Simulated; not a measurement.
**A two-dimensional sheet of SnO: a line through a two-coordinate scan**

Aim: follow the energy of a two-dimensional sheet of SnO (4 atoms in the cell) along one coordinate, lattice constant a of the sheet (both vectors scaled alike), with the other held at thickness: height of Sn4 above Sn1, all heights scaled alike = 2.282 Å.

Computed with an electronic-structure code (DFT PBE+D3(BJ), scalar-relativistic, plane waves, PAW, unless a step's input says otherwise).

18 further runs of the same task are left out: 18 set aside as unsound or not needed.

**1. The structure to begin with**

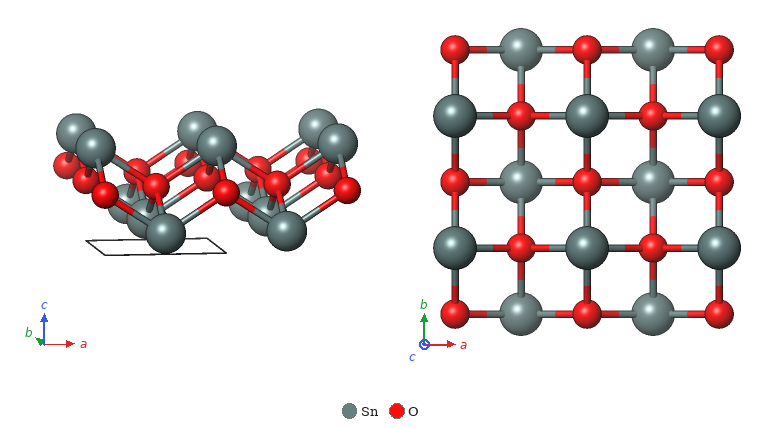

Start, viewed from the side (left, normal up) and from above (right); tin teal, oxygen red; 2×2 surface cells, with atoms on the cell's edges repeated; the outline under the slab is one cell, and the vacuum is left out.

Structure file:

```xyz
4
Lattice="3.5150 0.0000 0.0000 0.0000 3.5150 0.0000 0.0000 0.0000 30.6334" Properties=species:S:1:pos:R:3 pbc="T T T"
Sn    1.7575    0.0000   14.1757
O     0.0000    0.0000   15.3167
O     1.7575    1.7575   15.3167
Sn    0.0000    1.7575   16.4577
```

This is the geometry of the first run shown, built on a cell relaxed beforehand with the same method.

**2. What is varied**

Atoms count from 1 in the order of the input.

The lattice constant and the thickness of a sheet are varied, nothing relaxed.

- lattice constant a of the sheet (both vectors scaled alike): 7 values from 3.515 to 4.126 Å
- thickness: height of Sn4 above Sn1, all heights scaled alike: 7 values from 2.118 to 2.610 Å

Nothing else is relaxed. Points are written as (first, second).

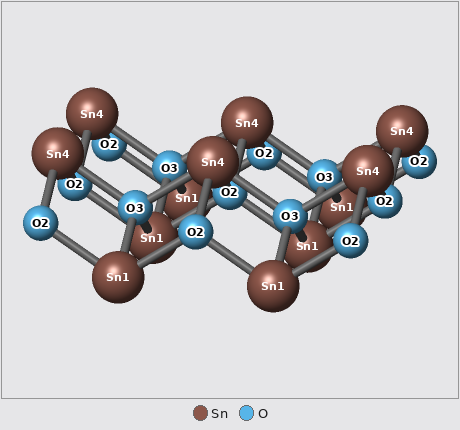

The geometry at (3.515 Å, 2.282 Å).

**3. Point (3.515 Å, 2.282 Å)**

Along c the cell is not periodic, so the sheet has no images above or below.

Contents of input.yaml:

```yaml
crystal:
  lattice:
    - [3.515, 0.0, 0.0]
    - [0.0, 3.515, 0.0]
    - [0.0, 0.0, 30.6334027786]
  atoms:
    - { symbol: Sn, position: [0.5, 0.0, 0.4627530768] }
    - { symbol: O, position: [0.0, 0.0, 0.5] }
    - { symbol: O, position: [0.5, 0.5, 0.5] }
    - { symbol: Sn, position: [0.0, 0.5, 0.5372469232] }
  periodic: [true, true, false]
basis:
  ecutwfc: 420
kpoints:
  mp_grid: { grid: [6, 6, 1] }
hamiltonian:
  xc: pbe
  dispersion: d3bj
scf:
  occupations: { method: gaussian, width: 0.02 }
output:
  forces: true
  stress: true
  eigenvalues: true
```

The run is started by

```sh
$ dft run input.yaml --threads 1 --pin off --max-ram 3072MiB --backend cpu --events-out ev --progress --plain --runs-dir out
```

Log, shortened:

```text
Warning: RAYON_NUM_THREADS=1 ignored (pool sized by the plan → 1); use --threads N
[...]
Pseudopotentials: kind: paw
Pseudopotential: Sn, paw, valence charge 14, recommended cutoff 420 eV (normal), Sn.paw
Pseudopotential: O, paw, valence charge 6, recommended cutoff 420 eV (normal), O.paw
Functional definition: PBE
[...]
Crystal: 4 atoms, lattice volume = 378.483 Å³
Basis set: ecut = 420 eV, 7395 PW (Γ), exchange–correlation on 48×48×432 points (8 copies of the dense FFT grid, shifted against one another)
Bands: 24, of which v1, the nominal top of the filled ones, is band 20 counted from 1 (19 counted from 0)
Symmetry: 16 space group operations
Space group: P4/nmm (ITA 129), of the structure as read, at distance tolerance 7.2e-5 Å
k-points: 10 of 36
[...]
SCF iter   1: F=—  HF=-13182.806370 eV  |F-HF|=—  |Δ(HF+E_count)|=         —  Δρ=1.51e-3  dr2=1.71e-2  ethr=1.77e-3  ⟨swp⟩=12.4  Hψ=1809  notcnv=0
[...]
SCF iter   8: F=-13182.808455 eV  HF=-13182.808455 eV  |F-HF|=1.05e-9  |Δ(HF+E_count)|=   2.41e-7  Δρ=6.12e-7  dr2=1.84e-9  ethr=3.92e-11  ⟨swp⟩=5.5  Hψ=1080  notcnv=0
[...]
SCF converged after 8 iterations
an eigenvalue changed by more than its tolerance at an iteration that met the thresholds in force, so the SCF went on 1 time: the last check found none over its tolerance
Free energy (F): -13182.808455 eV
[...]
E sigma→0 (E₀):  -13182.808455 eV
Fermi energy:    -4.253891 eV
[...]
--- Forces (eV/Å), atoms counted from 1 ---
  atom   1  Sn     0.00000000     0.00000000    -3.52574282
  atom   2  O      0.00000000     0.00000000    -0.00000000
  atom   3  O      0.00000000     0.00000000     0.00000000
  atom   4  Sn    -0.00000000     0.00000000     3.52574282
[...]
--- 2D stress c σ (N/m, compression-positive) ---
       14.723218       0.000000       0.000000
        0.000000      14.723218       0.000000
        0.000000       0.000000       0.000000
  P = ½ c Tr σ = 14.7232 N/m
--- Band table (eV; the first three rows and the last of 10) ---
  k-point 0: bands = ["-27.0782", "-26.6575", "-26.2391", "-26.1512", "-26.1512", "-26.0552", "-26.0396", "-25.9982", "-25.9625", "-25.9625", "-25.8996", "-22.2874", "-14.1624", "-11.8572", "-11.8572", "-9.4962", "-8.7214", "-8.0780", "-8.0780", "-6.1692", "-1.8946 (-1.8945°)", "-1.8052 [...]
  ° read free of the cell's end (the report's vacuum.weakly_bound_levels)
```

It took 7.6 s on 1 thread of AMD EPYC 7R43 (Zen 3), shared host; peak memory 0.55 GiB.

Read from this run: gap on the mesh 3.07 eV; ionisation potential 5.79 eV; electron affinity 2.72 eV.

**4. Grid point (3.617 Å, 2.282 Å)**

Edit input.yaml of step 3 so:

```diff
@@ -2,4 +2,4 @@
   lattice:
-    - [3.515, 0.0, 0.0]
-    - [0.0, 3.515, 0.0]
+    - [3.617, 0.0, 0.0]
+    - [0.0, 3.617, 0.0]
     - [0.0, 0.0, 30.6334027786]
```

The run is started by

```sh
$ dft run input.yaml --threads 1 --pin off --max-ram 3072MiB --backend cpu --events-out ev --progress --plain --runs-dir out
```

Log, shortened:

```text
Warning: RAYON_NUM_THREADS=1 ignored (pool sized by the plan → 1); use --threads N
[...]
[... 4 set-up lines as earlier in the session ...]
[...]
Crystal: 4 atoms, lattice volume = 400.767 Å³
Basis set: ecut = 420 eV, 7799 PW (Γ), exchange–correlation on 50×50×432 points (8 copies of the dense FFT grid, shifted against one another)
Bands: 24, of which v1, the nominal top of the filled ones, is band 20 counted from 1 (19 counted from 0)
[... 1 set-up line as earlier in the session ...]
Space group: P4/nmm (ITA 129), of the structure as read, at distance tolerance 7.4e-5 Å
k-points: 10 of 36
[...]
SCF iter   1: F=—  HF=-13183.333932 eV  |F-HF|=—  |Δ(HF+E_count)|=         —  Δρ=1.15e-3  dr2=3.56e-3  ethr=1.77e-3  ⟨swp⟩=11.1  Hψ=1663  notcnv=0
[...]
SCF iter   7: F=-13183.340494 eV  HF=-13183.340494 eV  |F-HF|=2.94e-8  |Δ(HF+E_count)|=   4.47e-7  Δρ=2.02e-6  dr2=1.79e-8  ethr=2.50e-10  ⟨swp⟩=12.6  Hψ=1473  notcnv=0
[...]
SCF converged after 7 iterations
Free energy (F): -13183.340494 eV
[...]
E sigma→0 (E₀):  -13183.340494 eV
Fermi energy:    -4.123158 eV
[...]
--- Forces (eV/Å), atoms counted from 1 ---
  atom   1  Sn     0.00000000     0.00000000    -2.42754709
  atom   2  O     -0.00000000     0.00000000    -0.00000000
  atom   3  O      0.00000000     0.00000000     0.00000000
  atom   4  Sn    -0.00000000     0.00000000     2.42754709
[...]
--- 2D stress c σ (N/m, compression-positive) ---
        8.972761       0.000000       0.000000
        0.000000       8.972761       0.000000
        0.000000       0.000000       0.000000
  P = ½ c Tr σ = 8.9728 N/m
--- Band table (eV; the first three rows and the last of 10) ---
[... band rows left out ...]
[...]
  ° read free of the cell's end (the report's vacuum.weakly_bound_levels)
```

Wall time 6.6 s (1 thread of AMD EPYC 7R43 (Zen 3), shared host); peak memory 0.57 GiB.

From the log: gap on the mesh 3.20 eV; ionisation potential 5.73 eV; electron affinity 2.52 eV.

**5. Grid point (3.821 Å, 2.282 Å)**

Edit input.yaml of step 4 so:

```diff
@@ -2,4 +2,4 @@
   lattice:
-    - [3.617, 0.0, 0.0]
-    - [0.0, 3.617, 0.0]
+    - [3.821, 0.0, 0.0]
+    - [0.0, 3.821, 0.0]
     - [0.0, 0.0, 30.6334027786]
```

The run is started by

```sh
$ dft run input.yaml --threads 1 --pin off --max-ram 3072MiB --backend cpu --events-out ev --progress --plain --runs-dir out
```

Log:

```text
Warning: RAYON_NUM_THREADS=1 ignored (pool sized by the plan → 1); use --threads N
Engine: dft, x86_64-unknown-linux-gnu
[... 4 set-up lines as earlier in the session ...]
  parameter kappa = 0.804
  parameter beta = 0.06672455060314922
  exchange = pbe_x(kappa = kappa, mu = beta*pi^2/3)
  correlation = pbe_c(beta = beta)
Crystal: 4 atoms, lattice volume = 447.249 Å³
Basis set: ecut = 420 eV, 8719 PW (Γ), exchange–correlation on 54×54×432 points (8 copies of the dense FFT grid, shifted against one another)
Bands: 24, of which v1, the nominal top of the filled ones, is band 20 counted from 1 (19 counted from 0)
[... 1 set-up line as earlier in the session ...]
Space group: P4/nmm (ITA 129), of the structure as read, at distance tolerance 7.6e-5 Å
k-points: 10 of 36
Non-local potential: Sn, projectors of the file, l = 0: 2, l = 1: 2, l = 2: 2, l = 3: 2
Non-local potential: O, projectors of the file, l = 0: 2, l = 1: 2, l = 2: 1
PAW form: soft (Blöchl's): semilocal exchange-correlation on the pseudo side does not see the compensation charge
PAW one-centre angular grid: Sn, 590 points (default); XC on 64 Gauss nodes
PAW one-centre angular grid: O, 110 points (default); XC on 64 Gauss nodes
Initial density: superposition of atomic densities (neutral atoms: chi_scale 0, normalization atom), corrected by the library's trained network
Initial wavefunctions: pseudopotential atomic-orbital guess
Functional: x = pbe(κ = 0.804, μ = 0.2195149727645171), c = pbe(β = 0.06672455060314922)
SCF iter   1: F=—  HF=-13183.778054 eV  |F-HF|=—  |Δ(HF+E_count)|=         —  Δρ=1.42e-3  dr2=2.20e-2  ethr=1.77e-3  ⟨swp⟩=10.7  Hψ=1597  notcnv=0
preconditioner: auto → Resta (q_TF=auto, 1.824 Å⁻¹)  ε∞=1.4  [insulator: Δε(μ)=2.986 eV  Ē_g=17.656 eV  σ=0.020 eV  W_gap=1.00  n_scr=44 (ndim 8)  ℏωp=11.1 eV  f_vac=0.790  D(μ)=0.00/eV (n_scr^D=0)  ε∞_Penn≈1.4  vacuum switching on, ρ_ref=2.3e-2 e/Å³]
SCF iter   2: F=—  HF=-13183.780980 eV  |F-HF|=—  |Δ(HF+E_count)|=   2.93e-3  Δρ=1.66e-3  dr2=1.42e-2  ethr=5.49e-5  ⟨swp⟩=5.4  Hψ=727  notcnv=0
SCF iter   3: F=—  HF=-13183.778857 eV  |F-HF|=—  |Δ(HF+E_count)|=   2.12e-3  Δρ=3.42e-4  dr2=7.44e-4  ethr=3.56e-5  ⟨swp⟩=3.4  Hψ=426  notcnv=0
SCF iter   4: F=—  HF=-13183.780606 eV  |F-HF|=—  |Δ(HF+E_count)|=   1.75e-3  Δρ=1.03e-4  dr2=7.54e-5  ethr=1.86e-6  ⟨swp⟩=4.1  Hψ=548  notcnv=0
SCF iter   5: F=—  HF=-13183.780731 eV  |F-HF|=—  |Δ(HF+E_count)|=   1.25e-4  Δρ=2.91e-5  dr2=3.48e-6  ethr=1.89e-7  ⟨swp⟩=3.6  Hψ=544  notcnv=0
SCF iter   6: F=—  HF=-13183.780735 eV  |F-HF|=—  |Δ(HF+E_count)|=   3.46e-6  Δρ=6.51e-6  dr2=3.12e-7  ethr=8.70e-9  ⟨swp⟩=3.0  Hψ=494  notcnv=0
SCF iter   7: F=-13183.780735 eV  HF=-13183.780735 eV  |F-HF|=4.08e-8  |Δ(HF+E_count)|=   4.06e-7  Δρ=1.55e-6  dr2=1.03e-8  ethr=2.50e-10  ⟨swp⟩=12.0  Hψ=1476  notcnv=0
SCF 1 converged in 7 iterations: F = -13183.780735 eV  dr2 = 1.03e-8
SCF converged after 7 iterations
Free energy (F): -13183.780735 eV
Harris-Foulkes:  -13183.780735 eV  (|F-HF|=4.08e-8)
Internal energy: -13183.780735 eV  (E = F + TS)
E sigma→0 (E₀):  -13183.780735 eV
Fermi energy:    -3.918801 eV
--- Per-component energies (eV) ---
  E_band       = -747.989330
  E_kinetic    = 724.138282
  E_local      = -66412.557330  (includes V_loc(G=0)·N_el)
  E_nonlocal   = 31.912158
  E_hartree    = 33034.506440
  E_xc         = -912.919315
  E_vxc        = -380.295513  (∫ρ·V_xc dr)
  E_paw        = -8587.910888  (= ΣΔE_a)
  E_vpaw       = -780.207845  (= ΣTr[D̂ρ^β])
  E_aug_tail   = 0.004826  (compensation charges beyond the density's cutoff)
  E_ewald      = 28939.596441
  E_disp       = -0.551349  (pairwise vdW)
  E_smearing   = -0.000000  (= −TS)
  E_closure    = -0.000000  (closes the sum)
  Σ components = -13183.780735   (vs F -13183.780735, Δ=0.00e0)
--- Forces (eV/Å), atoms counted from 1 ---
  atom   1  Sn    -0.00000000     0.00000000    -0.75039455
  atom   2  O     -0.00000000     0.00000000     0.00000000
  atom   3  O     -0.00000000     0.00000000     0.00000000
  atom   4  Sn    -0.00000000     0.00000000     0.75039455
  max |Σ_I F_I| component: 9.31e-25 eV/Å
--- 2D stress c σ (N/m, compression-positive) ---
        1.070939       0.000000       0.000000
        0.000000       1.070939       0.000000
        0.000000       0.000000       0.000000
  P = ½ c Tr σ = 1.0709 N/m
--- Band table (eV; the first three rows and the last of 10) ---
  k-point 0: bands = ["-26.1427", "-25.7033", "-25.6739", "-25.6739", "-25.6504", "-25.6218", "-25.6095", "-25.5998", "-25.5794", "-25.5794", "-24.3704", "-21.7506", "-12.3991", "-10.4015", "-10.4015", "-9.0726", "-7.6754", "-7.3976", "-7.3976", "-5.4442", "-2.4343", "-2.3642", "-0.1912", "-0.0702"]
  k-point 1: bands = ["-26.1291", "-25.7280", "-25.6761", "-25.6702", "-25.6691", "-25.6575", "-25.6125", "-25.6070", "-25.5791", "-25.5694", "-24.1348", "-21.8872", "-12.3564", "-10.3672", "-10.2282", "-9.5647", "-7.9390", "-7.6366", "-7.2120", "-5.4155", "-1.8746", "-1.7596", "-0.7694", "0.1030"]
  k-point 2: bands = ["-26.0903", "-25.8897", "-25.6803", "-25.6712", "-25.6599", "-25.6544", "-25.5994", "-25.5890", "-25.5816", "-25.5654", "-23.5804", "-22.2935", "-12.1635", "-10.6518", "-10.0438", "-9.7386", "-8.5051", "-8.2538", "-6.7070", "-5.4689", "-1.8382", "-1.5209", "-0.5265", "-0.1670"]
  k-point 9: bands = ["-26.0651", "-26.0651", "-25.6697", "-25.6697", "-25.6356", "-25.6356", "-25.5683", "-25.5683", "-25.5567", "-25.5567", "-22.6577", "-22.6577", "-13.2028", "-13.2028", "-9.4647", "-9.4647", "-6.7275", "-6.7275", "-6.0654", "-6.0654", "-2.2326", "-2.2326", "-0.0923", "-0.0923"]
```

Wall time 7.3 s (1 thread of AMD EPYC 7R43 (Zen 3), shared host); peak memory 0.59 GiB.

This gives gap on the mesh 2.97 eV; ionisation potential 5.40 eV; electron affinity 2.43 eV.

**6. The run at (3.922 Å, 2.282 Å)**

Edit input.yaml of step 5 so:

```diff
@@ -2,4 +2,4 @@
   lattice:
-    - [3.821, 0.0, 0.0]
-    - [0.0, 3.821, 0.0]
+    - [3.922, 0.0, 0.0]
+    - [0.0, 3.922, 0.0]
     - [0.0, 0.0, 30.6334027786]
```

The run is started by

```sh
$ dft run input.yaml --threads 1 --pin off --max-ram 3072MiB --backend cpu --events-out ev --progress --plain --runs-dir out
```

Log:

```text
Warning: RAYON_NUM_THREADS=1 ignored (pool sized by the plan → 1); use --threads N
[... 9 set-up lines as earlier in the session ...]
Crystal: 4 atoms, lattice volume = 471.206 Å³
Basis set: ecut = 420 eV, 9303 PW (Γ), exchange–correlation on 54×54×432 points (8 copies of the dense FFT grid, shifted against one another)
Bands: 24, of which v1, the nominal top of the filled ones, is band 20 counted from 1 (19 counted from 0)
[... 1 set-up line as earlier in the session ...]
Space group: P4/nmm (ITA 129), of the structure as read, at distance tolerance 7.8e-5 Å
k-points: 10 of 36
[... 8 set-up lines as earlier in the session ...]
SCF iter   1: F=—  HF=-13183.772162 eV  |F-HF|=—  |Δ(HF+E_count)|=         —  Δρ=1.93e-3  dr2=4.84e-2  ethr=1.77e-3  ⟨swp⟩=10.2  Hψ=1360  notcnv=0
preconditioner: auto → Resta (q_TF=auto, 1.809 Å⁻¹)  ε∞=1.4  [insulator: Δε(μ)=2.735 eV  Ē_g=17.370 eV  σ=0.020 eV  W_gap=1.00  n_scr=52 (ndim 8)  ℏωp=10.8 eV  f_vac=0.792  D(μ)=0.00/eV (n_scr^D=0)  ε∞_Penn≈1.4  vacuum switching on, ρ_ref=2.2e-2 e/Å³]
SCF iter   2: F=—  HF=-13183.770265 eV  |F-HF|=—  |Δ(HF+E_count)|=   1.90e-3  Δρ=2.62e-3  dr2=3.67e-2  ethr=1.21e-4  ⟨swp⟩=4.6  Hψ=694  notcnv=0
SCF iter   3: F=—  HF=-13183.763151 eV  |F-HF|=—  |Δ(HF+E_count)|=   7.11e-3  Δρ=3.02e-4  dr2=9.07e-4  ethr=9.19e-5  ⟨swp⟩=3.1  Hψ=376  notcnv=0
SCF iter   4: F=—  HF=-13183.765200 eV  |F-HF|=—  |Δ(HF+E_count)|=   2.05e-3  Δρ=1.43e-4  dr2=1.63e-4  ethr=2.27e-6  ⟨swp⟩=3.7  Hψ=602  notcnv=0
SCF iter   5: F=—  HF=-13183.765653 eV  |F-HF|=—  |Δ(HF+E_count)|=   4.54e-4  Δρ=4.46e-5  dr2=9.96e-6  ethr=4.08e-7  ⟨swp⟩=4.0  Hψ=579  notcnv=0
SCF iter   6: F=—  HF=-13183.765744 eV  |F-HF|=—  |Δ(HF+E_count)|=   9.02e-5  Δρ=1.38e-5  dr2=1.42e-6  ethr=2.49e-8  ⟨swp⟩=3.3  Hψ=450  notcnv=0
iter 7 met the thresholds in force, and the SCF goes on: an eigenvalue changes by 14.26 meV, over its tolerance of 10.00 meV (output.eigenvalues, Limitations)
SCF iter   7: F=-13183.765745 eV  HF=-13183.765745 eV  |F-HF|=1.85e-7  |Δ(HF+E_count)|=   1.09e-6  Δρ=1.52e-6  dr2=9.13e-9  ethr=2.50e-10  ⟨swp⟩=10.3  Hψ=1645  notcnv=0
SCF iter   8: F=-13183.765745 eV  HF=-13183.765745 eV  |F-HF|=6.20e-10  |Δ(HF+E_count)|=   1.90e-7  Δρ=4.73e-7  dr2=8.82e-10  ethr=2.28e-11  ⟨swp⟩=3.0  Hψ=949  notcnv=0
SCF 1 converged in 8 iterations: F = -13183.765745 eV  dr2 = 8.82e-10
SCF converged after 8 iterations
an eigenvalue changed by more than its tolerance at an iteration that met the thresholds in force, so the SCF went on 1 time: the last check found none over its tolerance
Free energy (F): -13183.765745 eV
Harris-Foulkes:  -13183.765745 eV  (|F-HF|=6.20e-10)
Internal energy: -13183.765745 eV  (E = F + TS)
E sigma→0 (E₀):  -13183.765745 eV
Fermi energy:    -3.884972 eV
--- Per-component energies (eV) ---
  E_band       = -738.415921
  E_kinetic    = 720.417174
  E_local      = -63248.180404  (includes V_loc(G=0)·N_el)
  E_nonlocal   = 31.422235
  E_hartree    = 31457.657482
  E_xc         = -912.127061
  E_vxc        = -379.108133  (∫ρ·V_xc dr)
  E_paw        = -8586.576027  (= ΣΔE_a)
  E_vpaw       = -778.287311  (= ΣTr[D̂ρ^β])
  E_aug_tail   = 0.004753  (compensation charges beyond the density's cutoff)
  E_ewald      = 27354.138137
  E_disp       = -0.522034  (pairwise vdW)
  E_smearing   = -0.000000  (= −TS)
  E_closure    = -0.000000  (closes the sum)
  Σ components = -13183.765745   (vs F -13183.765745, Δ=0.00e0)
--- Forces (eV/Å), atoms counted from 1 ---
  atom   1  Sn     0.00000000     0.00000000    -0.11880892
  atom   2  O      0.00000000     0.00000000     0.00000000
  atom   3  O      0.00000000     0.00000000     0.00000000
  atom   4  Sn     0.00000000     0.00000000     0.11880892
  max |Σ_I F_I| component: 2.78e-17 eV/Å
--- 2D stress c σ (N/m, compression-positive) ---
       -1.564614       0.000000       0.000000
        0.000000      -1.564614       0.000000
        0.000000       0.000000       0.000000
  P = ½ c Tr σ = -1.5646 N/m
--- Band table (eV; the first three rows and the last of 10) ---
  k-point 0: bands = ["-25.9052", "-25.5619", "-25.5466", "-25.5466", "-25.5324", "-25.5080", "-25.4961", "-25.4865", "-25.4714", "-25.4714", "-23.7293", "-21.5086", "-11.9009", "-9.9273", "-9.9273", "-9.0016", "-7.3185", "-7.1353", "-7.1353", "-5.2592", "-2.5255", "-2.4706", "-0.1695", "-0.0847"]
  k-point 1: bands = ["-25.8915", "-25.5732", "-25.5489", "-25.5427", "-25.5377", "-25.5297", "-25.5011", "-25.4936", "-25.4711", "-25.4658", "-23.5490", "-21.6288", "-11.8796", "-9.8827", "-9.7651", "-9.4579", "-7.5678", "-7.3554", "-6.9407", "-5.2446", "-1.9872", "-1.8962", "-0.7621", "0.0999"]
  k-point 2: bands = ["-25.8530", "-25.6828", "-25.5533", "-25.5478", "-25.5324", "-25.5237", "-25.4868", "-25.4832", "-25.4728", "-25.4637", "-23.0919", "-21.9835", "-11.7441", "-10.4349", "-9.5558", "-9.3080", "-8.0892", "-7.9264", "-6.4864", "-5.3326", "-1.7395", "-1.4413", "-0.7018", "-0.3283"]
  k-point 9: bands = ["-25.8212", "-25.8212", "-25.5433", "-25.5433", "-25.5150", "-25.5150", "-25.4613", "-25.4613", "-25.4576", "-25.4576", "-22.3180", "-22.3180", "-12.7036", "-12.7036", "-8.9557", "-8.9557", "-6.4902", "-6.4902", "-6.0185", "-6.0185", "-2.1845", "-2.1845", "-0.0619", "-0.0619"]
```

Wall time 9.3 s (1 thread of AMD EPYC 7R43 (Zen 3), shared host); peak memory 0.61 GiB.

From the log: gap on the mesh 2.72 eV; ionisation potential 5.24 eV; electron affinity 2.53 eV.

(Continued in part 2 of 2.)
